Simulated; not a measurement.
**Surface bands of Al(111), 19 layers**

Aim: the slab bands of Al(111), 19 layers, with their weight on the outer layers.

Calculated with an electronic-structure code; plane-wave DFT, PBEsol, built-in PAW.

**Measured values to reproduce.**

“Properties of real metallic surfaces: Effects of density functional semilocality and van der Waals nonlocality” (2017, arxiv:1702.08515) quotes from earlier work for Al (clean (111) face, a compiled value): work function (clean (111) face, a compiled value) 4.32 eV.

### Step 1. Set-up

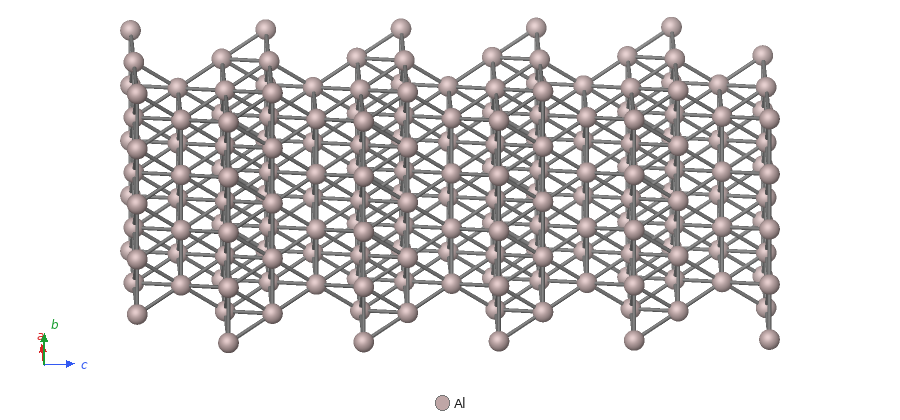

The cell as given, in part (aluminium light grey). Drawn is a stretch of 33 Å of the 42 Å that the atoms span along c, seen along the normal of the bc plane, with neighbouring cells across it.

The cell holds 19 atoms: 19 Al. Its edges and angles: a = 2.864 Å, b = 2.864 Å, c = 60.089 Å, α = 90.0°, β = 90.0°, γ = 60.0°. Vacuum lies along c.

### Step 2. Relaxing the slab

The structure is relaxed first, because levels and dipoles at a surface follow the positions of the outer atoms.

Input file input.yaml:

```yaml
crystal:
  lattice:
    - [2.8637824638, 0.0, 0.0]
    - [1.4318912319, 2.4801083646, 0.0]
    - [0.0, 0.0, 60.0888346239]
  atoms:
    - { symbol: Al, position: [0.0, 0.0, 0.1497782418] }
    - { symbol: Al, position: [0.3333333333, 0.3333333333, 0.1886917705] }
    - { symbol: Al, position: [0.6666666667, 0.6666666667, 0.2276052992] }
    - { symbol: Al, position: [0.0, 0.0, 0.2665188278] }
    - { symbol: Al, position: [0.3333333333, 0.3333333333, 0.3054323565] }
    - { symbol: Al, position: [0.6666666667, 0.6666666667, 0.3443458852] }
    - { symbol: Al, position: [0.0, 0.0, 0.3832594139] }
    - { symbol: Al, position: [0.3333333333, 0.3333333333, 0.4221729426] }
    - { symbol: Al, position: [0.6666666667, 0.6666666667, 0.4610864713] }
    - { symbol: Al, position: [0.0, 0.0, 0.5] }
    - { symbol: Al, position: [0.3333333333, 0.3333333333, 0.5389135287] }
    - { symbol: Al, position: [0.6666666667, 0.6666666667, 0.5778270574] }
    - { symbol: Al, position: [0.0, 0.0, 0.6167405861] }
    - { symbol: Al, position: [0.3333333333, 0.3333333333, 0.6556541148] }
    - { symbol: Al, position: [0.6666666667, 0.6666666667, 0.6945676435] }
    - { symbol: Al, position: [0.0, 0.0, 0.7334811722] }
    - { symbol: Al, position: [0.3333333333, 0.3333333333, 0.7723947008] }
    - { symbol: Al, position: [0.6666666667, 0.6666666667, 0.8113082295] }
    - { symbol: Al, position: [0.0, 0.0, 0.8502217582] }
kpoints:
  mp_grid: { grid: [18, 18, 1] }
hamiltonian:
  xc: pbesol
scf:
  occupations: { method: fermi_dirac, width: 0.1 }
  convergence: { dr2_threshold: 1.0e-08 }
efield:
  axis: 3
  dipole_correction: true
  ramp_position: 0.97
  ramp_width: 0.06
relax:
  f_tol: 0.01
  max_steps: 60
  constraints: [{ sites: [3, 4, 5, 6, 7, 8, 9, 10, 11, 12, 13, 14, 15] }]
output:
  write_potential: true
  write_density: true
  volumetric_format: npy
```

Started as:

```bash
> dft run input.yaml --threads 2 --pin off --max-ram 3072MiB --backend cpu --events-out ev --progress --plain --runs-dir out
```

Numbers of over 12 decimals in the logs are rounded to 6 here.

The log of the run:

```text
Engine: dft, aarch64-unknown-linux-gnu
Pseudopotentials: kind: paw
Pseudopotential: Al, paw, valence charge 3, recommended cutoff 420 eV (normal), Al.paw
Functional definition: PBEsol
  exchange = pbesol_x
  correlation = pbesol_c
Crystal: 19 atoms, lattice volume = 426.780 Å³
Basis set: ecut = 420 eV, 8385 PW (Γ), exchange–correlation on 40×40×810 points (8 copies of the dense FFT grid, shifted against one another)
Bands: 48, of which v1, the nominal top of the filled ones, is band 29 counted from 1 (28 counted from 0)
Symmetry: 6 space group operations
k-points: 37 of 324 (time reversal used)
Non-local potential: Al, projectors of the file, l = 0: 2, l = 1: 2, l = 2: 1
PAW form: soft (Blöchl's): semilocal exchange-correlation on the pseudo side does not see the compensation charge
PAW frozen core: Al, regenerated for the run's functional, and the local potential with it (the file was generated under x = pbe(κ = 0.804, μ = 0.219515), c = pbe(β = 0.066725))
PAW one-centre angular grid: Al, 110 points (default); XC on 64 Gauss nodes
Initial density: superposition of atomic densities (neutral atoms: chi_scale 0, normalization atom), corrected by the library's trained network
Initial wavefunctions: pseudopotential atomic-orbital guess
Functional: x = pbesol(κ = 0.804, μ = 0.123457), c = pbesol(β = 0.046)
SCF iter   1: F=—  HF=-9965.624235 eV  |F-HF|=—  |Δ(HF+E_count)|=         —  Δρ=9.57e-4  dr2=5.14e-2  ethr=1.77e-3  p=0.000 e·Å  D=1.93e-13 V/Å  ΔV_dip=-0.00 eV  dr2_dipole=6.37e-7  V_vac-E_F(+/−)=4.03/4.03 eV  ⟨swp⟩=12.9  Hψ=12357  notcnv=0  defer=43
efield: sawtooth ramp at fractional position 0.9700 (set: `efield.ramp_position`, or a place that a band, a saddle search or an elastic batch's reference lends), width 0.0600; the density the first Hamiltonian is built on has a dipole p = 0.000 e·Å; the dipole correction subtracts the counter field D = 1.93e-13 V/Å, which shifts the + side's vacuum level by -0.00 eV against the − side's; the planar-averaged density in the ramp window peaks in size at 8.9e-6 e/Å³
preconditioner: auto → LDOS  [metal: Δε(μ)=0.006 eV  Ē_g=7.141 eV  σ=0.100 eV  W_gap=0.01  n_scr=36 (ndim 8)  ℏωp=13.6 eV  f_vac=0.225  D(μ)=7.97/eV (n_scr^D=34)  β→1.0]
SCF iter   2: F=—  HF=-9965.624889 eV  |F-HF|=—  |Δ(HF+E_count)|=   6.54e-4  Δρ=2.39e-4  dr2=5.60e-4  ethr=9.01e-5  p=-0.000 e·Å  D=-1.08e-5 V/Å  ΔV_dip=0.00 eV  dr2_dipole=6.89e-7  V_vac-E_F(+/−)=4.11/4.11 eV  ⟨swp⟩=2.5  Hψ=2685  notcnv=0  defer=92
SCF iter   3: F=—  HF=-9965.624966 eV  |F-HF|=—  |Δ(HF+E_count)|=   7.70e-5  Δρ=5.92e-5  dr2=5.74e-5  ethr=9.82e-7  p=0.000 e·Å  D=5.09e-7 V/Å  ΔV_dip=-0.00 eV  dr2_dipole=1.24e-8  V_vac-E_F(+/−)=4.12/4.12 eV  ⟨swp⟩=3.0  Hψ=3390  notcnv=0  defer=92
SCF iter   4: F=—  HF=-9965.624963 eV  |F-HF|=—  |Δ(HF+E_count)|=   2.86e-6  Δρ=1.07e-5  dr2=1.91e-6  ethr=1.01e-7  p=0.000 e·Å  D=1.81e-7 V/Å  ΔV_dip=-0.00 eV  dr2_dipole=5.75e-11  V_vac-E_F(+/−)=4.12/4.12 eV  ⟨swp⟩=2.5  Hψ=2704  notcnv=0  defer=92
SCF iter   5: F=—  HF=-9965.624999 eV  |F-HF|=—  |Δ(HF+E_count)|=   3.58e-5  Δρ=3.58e-6  dr2=1.83e-7  ethr=3.36e-9  p=0.000 e·Å  D=7.24e-9 V/Å  ΔV_dip=-0.00 eV  dr2_dipole=2.05e-13  V_vac-E_F(+/−)=4.12/4.12 eV  ⟨swp⟩=2.5  Hψ=3033  notcnv=0  defer=92
SCF iter   6: F=-9965.624999 eV  HF=-9965.624999 eV  |F-HF|=5.81e-9  |Δ(HF+E_count)|=   3.20e-8  Δρ=8.24e-7  dr2=5.61e-9  ethr=1.75e-11  p=-0.000 e·Å  D=-2.54e-9 V/Å  ΔV_dip=0.00 eV  dr2_dipole=5.35e-13  V_vac-E_F(+/−)=4.12/4.12 eV  ⟨swp⟩=9.1  Hψ=12896  notcnv=0
SCF 1 converged in 6 iterations: F = -9965.624999 eV  dr2 = 5.61e-9
  greatest PAW one-centre occupation: 0.466 electrons in one spin orbital (limit 2), on the Al atom at site 0 (counted from 0), in its partial waves of l = 0
relax step   1: F+E_penalty+E_count = -9965.62499901 eV  Δ(F+E_penalty+E_count) = +0.000e0 eV  max|allowed force component| = 8.535e-2 eV/Å  Δτ_max = 0.0000 Å  (6 SCF iters, accepted)
Initial density: handed on by an earlier stage of this run
Initial wavefunctions: those handed on with the density
iter 1 solved again at ethr=3.60e-4 eV; its pass at ethr=3.10e-3 eV (dr2=2.05e-1 eV) is discarded
SCF iter   1: F=—  HF=-9965.645424 eV  |F-HF|=—  |Δ(HF+E_count)|=         —  Δρ=1.75e-3  dr2=2.25e-1  ethr=3.60e-4  p=-0.000 e·Å  D=-2.54e-9 V/Å  ΔV_dip=0.00 eV  dr2_dipole=2.82e-11  V_vac-E_F(+/−)=4.13/4.13 eV  ⟨swp⟩=1.4  Hψ=6374  notcnv=0  defer=179
efield: sawtooth ramp at fractional position 0.9700 (set: `efield.ramp_position`, or a place that a band, a saddle search or an elastic batch's reference lends), width 0.0600; the density the first Hamiltonian is built on has a dipole p = -0.000 e·Å; the dipole correction subtracts the counter field D = -2.54e-9 V/Å, which shifts the + side's vacuum level by +0.00 eV against the − side's; the planar-averaged density in the ramp window peaks in size at 3.2e-7 e/Å³
preconditioner: auto → LDOS  [metal: Δε(μ)=0.006 eV  Ē_g=7.160 eV  σ=0.100 eV  W_gap=0.02  n_scr=36 (ndim 8)  ℏωp=13.6 eV  f_vac=0.229  D(μ)=7.95/eV (n_scr^D=34)  β→1.0]
SCF iter   2: F=—  HF=-9965.635229 eV  |F-HF|=—  |Δ(HF+E_count)|=   1.02e-2  Δρ=3.59e-4  dr2=1.62e-3  ethr=3.60e-4  p=0.000 e·Å  D=1.26e-7 V/Å  ΔV_dip=-0.00 eV  dr2_dipole=4.61e-11  V_vac-E_F(+/−)=4.09/4.09 eV  ⟨swp⟩=1.9  Hψ=1756  notcnv=0  defer=179
SCF iter   3: F=—  HF=-9965.633998 eV  |F-HF|=—  |Δ(HF+E_count)|=   1.23e-3  Δρ=8.87e-5  dr2=3.64e-4  ethr=2.83e-6  p=0.000 e·Å  D=1.64e-7 V/Å  ΔV_dip=-0.00 eV  dr2_dipole=1.59e-10  V_vac-E_F(+/−)=4.11/4.11 eV  ⟨swp⟩=2.4  Hψ=2964  notcnv=0  defer=179
SCF iter   4: F=—  HF=-9965.633996 eV  |F-HF|=—  |Δ(HF+E_count)|=   1.54e-6  Δρ=3.65e-5  dr2=7.87e-5  ethr=6.38e-7  p=0.000 e·Å  D=2.80e-8 V/Å  ΔV_dip=-0.00 eV  dr2_dipole=6.77e-11  V_vac-E_F(+/−)=4.11/4.11 eV  ⟨swp⟩=1.3  Hψ=1680  notcnv=0  defer=179
SCF iter   5: F=—  HF=-9965.633970 eV  |F-HF|=—  |Δ(HF+E_count)|=   2.60e-5  Δρ=8.99e-6  dr2=1.70e-6  ethr=1.38e-7  p=-0.000 e·Å  D=-2.20e-8 V/Å  ΔV_dip=0.00 eV  dr2_dipole=1.21e-12  V_vac-E_F(+/−)=4.11/4.11 eV  ⟨swp⟩=1.6  Hψ=1786  notcnv=0  defer=179
SCF iter   6: F=—  HF=-9965.634007 eV  |F-HF|=—  |Δ(HF+E_count)|=   3.69e-5  Δρ=2.80e-6  dr2=2.12e-7  ethr=2.99e-9  p=-0.000 e·Å  D=-1.04e-8 V/Å  ΔV_dip=0.00 eV  dr2_dipole=8.42e-12  V_vac-E_F(+/−)=4.12/4.12 eV  ⟨swp⟩=2.8  Hψ=3283  notcnv=0  defer=178
SCF iter   7: F=—  HF=-9965.634007 eV  |F-HF|=—  |Δ(HF+E_count)|=   1.15e-8  Δρ=1.40e-6  dr2=3.85e-8  ethr=3.73e-10  p=-0.000 e·Å  D=-1.12e-8 V/Å  ΔV_dip=0.00 eV  dr2_dipole=8.10e-13  V_vac-E_F(+/−)=4.12/4.12 eV  ⟨swp⟩=2.9  Hψ=2871  notcnv=0  defer=178
SCF iter   8: F=—  HF=-9965.634007 eV  |F-HF|=—  |Δ(HF+E_count)|=   4.69e-9  Δρ=6.10e-7  dr2=1.02e-8  ethr=1.75e-11  p=-0.000 e·Å  D=-1.64e-9 V/Å  ΔV_dip=0.00 eV  dr2_dipole=8.20e-12  V_vac-E_F(+/−)=4.12/4.12 eV  ⟨swp⟩=9.7  Hψ=10862  notcnv=0
SCF iter   9: F=-9965.634007 eV  HF=-9965.634007 eV  |F-HF|=3.82e-10  |Δ(HF+E_count)|=  5.11e-10  Δρ=1.58e-7  dr2=6.03e-10  ethr=1.75e-11  p=-0.000 e·Å  D=-1.67e-9 V/Å  ΔV_dip=0.00 eV  dr2_dipole=4.60e-13  V_vac-E_F(+/−)=4.12/4.12 eV  ⟨swp⟩=9.0  Hψ=9320  notcnv=0
SCF 2 converged in 9 iterations: F = -9965.634007 eV  dr2 = 6.03e-10
  greatest PAW one-centre occupation: 0.466 electrons in one spin orbital (limit 2), on the Al atom at site 18 (counted from 0), in its partial waves of l = 0
relax step   2: F+E_penalty+E_count = -9965.63400689 eV  Δ(F+E_penalty+E_count) = -9.008e-3 eV  max|allowed force component| = 2.321e-2 eV/Å  Δτ_max = 0.0973 Å  (9 SCF iters, accepted)
SCF iter   1: F=—  HF=-9965.634165 eV  |F-HF|=—  |Δ(HF+E_count)|=         —  Δρ=1.03e-4  dr2=3.71e-4  ethr=4.26e-6  p=-0.000 e·Å  D=-1.67e-9 V/Å  ΔV_dip=0.00 eV  dr2_dipole=1.37e-12  V_vac-E_F(+/−)=4.12/4.12 eV  ⟨swp⟩=2.4  Hψ=3514  notcnv=0  defer=180
efield: sawtooth ramp at fractional position 0.9700 (set: `efield.ramp_position`, or a place that a band, a saddle search or an elastic batch's reference lends), width 0.0600; the density the first Hamiltonian is built on has a dipole p = -0.000 e·Å; the dipole correction subtracts the counter field D = -1.67e-9 V/Å, which shifts the + side's vacuum level by +0.00 eV against the − side's; the planar-averaged density in the ramp window peaks in size at 3.0e-7 e/Å³
preconditioner: auto → LDOS  [metal: Δε(μ)=0.009 eV  Ē_g=7.155 eV  σ=0.100 eV  W_gap=0.02  n_scr=36 (ndim 8)  ℏωp=13.6 eV  f_vac=0.228  D(μ)=7.96/eV (n_scr^D=34)  β→1.0]
SCF iter   2: F=—  HF=-9965.634115 eV  |F-HF|=—  |Δ(HF+E_count)|=   4.96e-5  Δρ=7.60e-5  dr2=8.01e-5  ethr=6.51e-7  p=0.000 e·Å  D=2.13e-9 V/Å  ΔV_dip=-0.00 eV  dr2_dipole=1.52e-12  V_vac-E_F(+/−)=4.12/4.12 eV  ⟨swp⟩=2.6  Hψ=3099  notcnv=0  defer=181
SCF iter   3: F=—  HF=-9965.634082 eV  |F-HF|=—  |Δ(HF+E_count)|=   3.32e-5  Δρ=1.04e-5  dr2=2.15e-6  ethr=1.40e-7  p=-0.000 e·Å  D=-6.97e-9 V/Å  ΔV_dip=0.00 eV  dr2_dipole=1.80e-16  V_vac-E_F(+/−)=4.12/4.12 eV  ⟨swp⟩=2.4  Hψ=2538  notcnv=0  defer=181
SCF iter   4: F=—  HF=-9965.634118 eV  |F-HF|=—  |Δ(HF+E_count)|=   3.62e-5  Δρ=1.93e-6  dr2=4.69e-8  ethr=3.76e-9  p=-0.000 e·Å  D=-6.84e-9 V/Å  ΔV_dip=0.00 eV  dr2_dipole=6.71e-13  V_vac-E_F(+/−)=4.12/4.12 eV  ⟨swp⟩=2.1  Hψ=2819  notcnv=0  defer=180
SCF iter   5: F=-9965.634118 eV  HF=-9965.634118 eV  |F-HF|=2.96e-9  |Δ(HF+E_count)|=   1.48e-8  Δρ=4.38e-7  dr2=8.18e-10  ethr=1.75e-11  p=-0.000 e·Å  D=-9.97e-10 V/Å  ΔV_dip=0.00 eV  dr2_dipole=1.44e-14  V_vac-E_F(+/−)=4.12/4.12 eV  ⟨swp⟩=10.4  Hψ=11552  notcnv=0
SCF 3 converged in 5 iterations: F = -9965.634118 eV  dr2 = 8.18e-10
relax step   3: F+E_penalty+E_count = -9965.63411829 eV  Δ(F+E_penalty+E_count) = -1.114e-4 eV  max|allowed force component| = 5.281e-3 eV/Å  Δτ_max = 0.0031 Å  (5 SCF iters, accepted)
NSCF: frozen V_eff on 37 k-points
the search or the solves at the SCF's close seem to have found levels that the self-consistency loop had missed (the run counts 5). By its estimate they hold under 1e-12 electrons; where the run keeps them, the occupations were computed again with them
WARN: The output density's exchange-correlation potential varies sharply where the density is thin. Do not read a vacuum level from v_tot or v_xc, or from such a field of the output density. On a cell that repeats whose density bears no net charge and no dipole along the vacuum's axis use v_es (v_loc + v_h of the components); under efield.dipole_correction with no amplitude use v_es + v_field, which holds any externa [...]
SCF converged after 5 iterations
Free energy (F): -9965.634118 eV
Harris-Foulkes:  -9965.634118 eV  (|F-HF|=2.96e-9)
Internal energy: -9965.372804 eV  (E = F + TS)
E sigma→0 (E₀):  -9965.503461 eV
Entropy (-TS):   -0.261314 eV (-13.753 meV/atom)
Fermi energy:    4.713755 eV
Dipole field:    D = -0.000000 V/Å  (p = -0.000000 e·Å, saw-weighted, corrected)
Work function:   Φ+ = 4.1173 eV   Φ− = 4.1173 eV
Levels:          The Fermi level and band energies are counted from a zero that moves with the ramp; work functions are not
--- Per-component energies (eV) ---
  E_band       = 20.877533
  E_kinetic    = 429.539492
  E_local      = -28452.110555  (includes V_loc(G=0)·N_el)
  E_nonlocal   = 197.166176
  E_hartree    = 14232.581342
  E_xc         = -745.956129
  E_vxc        = -550.473577  (∫ρ·V_xc dr)
  E_paw        = -8639.161902  (= ΣΔE_a)
  E_vpaw       = -68.406451  (= ΣTr[D̂ρ^β])
  E_aug_tail   = -0.000048  (compensation charges beyond the density's cutoff)
  E_efield     = 0.000000  (sawtooth field / dipole correction)
  E_vefield    = -0.000000  (∫n·V_field dr)
  E_ewald      = 13012.205178
  E_core_change = 0.363642  (= ΣΔE_core)
  E_smearing   = -0.261314  (= −TS)
  E_closure    = 0.000000  (closes the sum)
  Σ components = -9965.634118   (vs F -9965.634118, Δ=0.00e0)
--- Forces (eV/Å), atoms counted from 1 ---
  atom   1  Al    -0.00000000     0.00000000    -0.00346255
  atom   2  Al     0.00000000     0.00000000     0.00528089
  atom   3  Al    -0.00000000    -0.00000000    -0.00369728
  atom   4  Al    -0.00000000    -0.00000000     0.09239858
  atom   5  Al     0.00000000    -0.00000000     0.01982039
  atom   6  Al    -0.00000000     0.00000000    -0.00714988
  atom   7  Al     0.00000000     0.00000000     0.00190408
  atom   8  Al     0.00000000    -0.00000000    -0.00001585
  atom   9  Al    -0.00000000    -0.00000000    -0.00836226
  atom  10  Al     0.00000000     0.00000000     0.00000008
  atom  11  Al    -0.00000000     0.00000000     0.00836230
  atom  12  Al    -0.00000000     0.00000000     0.00001581
  atom  13  Al     0.00000000    -0.00000000    -0.00190422
  atom  14  Al     0.00000000    -0.00000000     0.00714990
  atom  15  Al     0.00000000     0.00000000    -0.01982026
  atom  16  Al     0.00000000     0.00000000    -0.09239863
  atom  17  Al    -0.00000000     0.00000000     0.00369727
  atom  18  Al     0.00000000    -0.00000000    -0.00528121
  atom  19  Al    -0.00000000    -0.00000000     0.00346285
  max |Σ_I F_I| component: 2.91e-8 eV/Å
--- Band table (eV; the first three rows and the last of 37) ---
  k-point 0: bands = [... 25 lower, 4.9949, 5.7858, 6.5778, 7.3424, 8.0284, 8.5090, 8.9999, 9.0962, ... 15 higher]
  k-point 1: bands = [... 25 lower, 5.0620, 5.8520, 6.6431, 7.4072, 8.0939, 8.5782, 9.0673, 9.1651, ... 15 higher]
  k-point 2: bands = [... 25 lower, 5.2613, 6.0480, 6.8354, 7.5966, 8.2841, 8.7807, 9.2617, 9.3667, ... 15 higher]
  k-point 36: bands = [... 25 lower, 2.7402, 2.7625, 3.0228, 3.0228, 3.0369, 3.3099, 3.3099, 3.3187, ... 15 higher]
--- Relaxed structure (3 steps of the walk, 3 accepted, 0 SCFs on fresh bases) ---
  F+E_penalty+E_count = -9965.63411829 eV   max|allowed force component| = 5.281e-3 eV/Å
  atoms:
    - { symbol: Al, position: [0, 0, 0.151417] }
    - { symbol: Al, position: [0.333333, 0.333333, 0.190069] }
    - { symbol: Al, position: [0.666667, 0.666667, 0.228197] }
    - { symbol: Al, position: [0.0, 0.0, 0.2665188278] }
    - { symbol: Al, position: [0.333333, 0.333333, 0.3054323565] }
    - { symbol: Al, position: [0.666667, 0.666667, 0.344346] }
    - { symbol: Al, position: [0.0, 0.0, 0.383259] }
    - { symbol: Al, position: [0.333333, 0.333333, 0.422173] }
    - { symbol: Al, position: [0.666667, 0.666667, 0.461086] }
    - { symbol: Al, position: [0.0, 0.0, 0.500000] }
    - { symbol: Al, position: [0.333333, 0.333333, 0.5389135287] }
    - { symbol: Al, position: [0.666667, 0.666667, 0.577827] }
    - { symbol: Al, position: [0.0, 0.0, 0.6167405861] }
    - { symbol: Al, position: [0.333333, 0.333333, 0.655654] }
    - { symbol: Al, position: [0.666667, 0.666667, 0.6945676435] }
    - { symbol: Al, position: [0.0, 0.0, 0.733481] }
    - { symbol: Al, position: [0.333333, 0.333333, 0.771803] }
    - { symbol: Al, position: [0.666667, 0.666667, 0.809931] }
    - { symbol: Al, position: [0, 0, 0.848583] }
```

It took 5.3 min on 2 threads of Arm Neoverse N1, shared host; peak memory 0.93 GiB; 8.1 min of CPU time.

The steps of the relaxation:

```csv
step,energy less that of the first step (eV),largest force component (eV/Å)
1,0.0000,0.0854
2,-0.0090,0.0232
3,-0.0091,0.0053
```

Forces are held to the 6 operations that the run works with; a distortion that breaks them can't arise in this run.

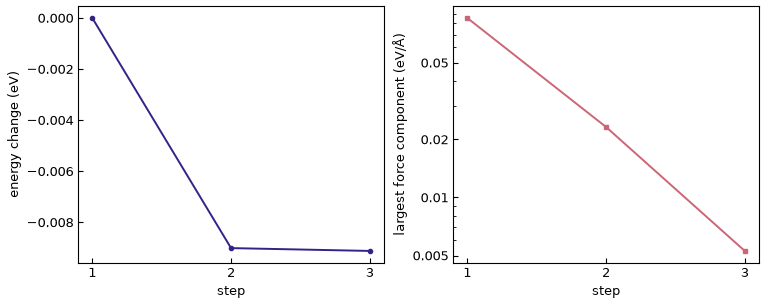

Energy and largest force along the relaxation.

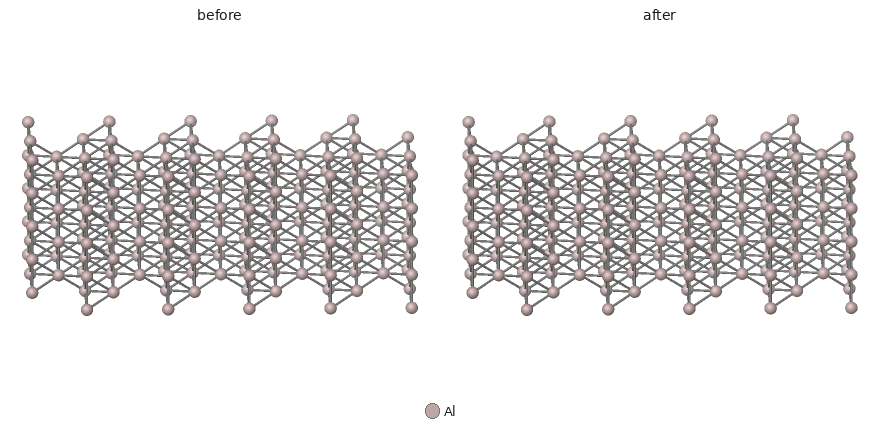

Before and after, at one scale. Drawn is a stretch of 33 Å of the 42 Å that the atoms span along c, seen along the normal of the bc plane, with neighbouring cells across it.

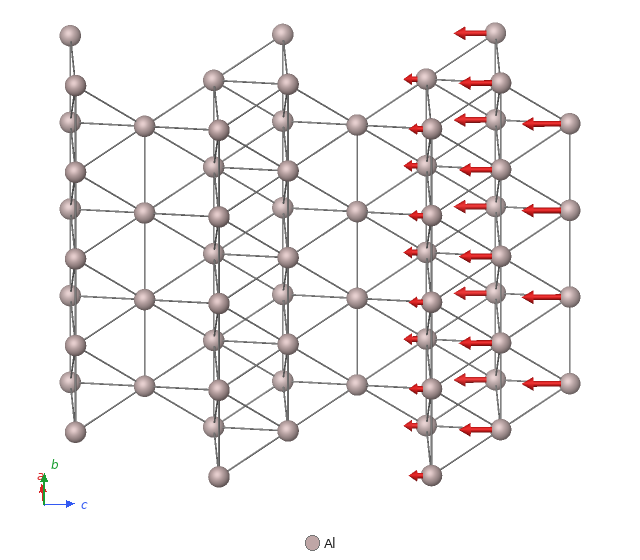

Displacements in the relaxation, exaggerated; the longest in the cell stands for 0.10 Å. Drawn is a stretch of 16 Å of the 42 Å that the atoms span along c and a slice 4 Å thick, seen along the normal of the bc plane, with neighbouring cells across it.

The atoms that moved most (Å):

```csv
atom,dx,dy,dz,length
Al19,0.000,0.000,-0.098,0.098
Al1,0.000,0.000,0.098,0.098
Al18,0.000,0.000,-0.083,0.083
Al2,0.000,0.000,0.083,0.083
Al17,0.000,0.000,-0.036,0.036
Al3,0.000,0.000,0.036,0.036
```

Numbers from this step:

| Quantity | Value |
| --- | --- |
| energy at zero smearing | -9965.5035 eV |
| work function, upper face | 4.117 eV |

The relaxation took 3 steps and lowered the energy by 0.0091 eV; the largest force on the free atoms ends at 0.0053 eV/Å.

The work function of the upper face is 4.12 eV.

(Continued in part 2 of 2.)

[Logs are printed without paths, hosts, clocks, repeated set-up lines and the standing remarks that a program may print on its own settings, such as how far it seeks lower states.]

[Hosts, paths, dates, database ids (printed as entryN), source tags and the programs' standing remarks are cut or masked in the printed files.]

[Maps of the electrostatic potential energy from the program leave out the sawtooth potential of an applied field or a dipole correction, so their vacuum need not be flat; planar profiles and work functions include it.]
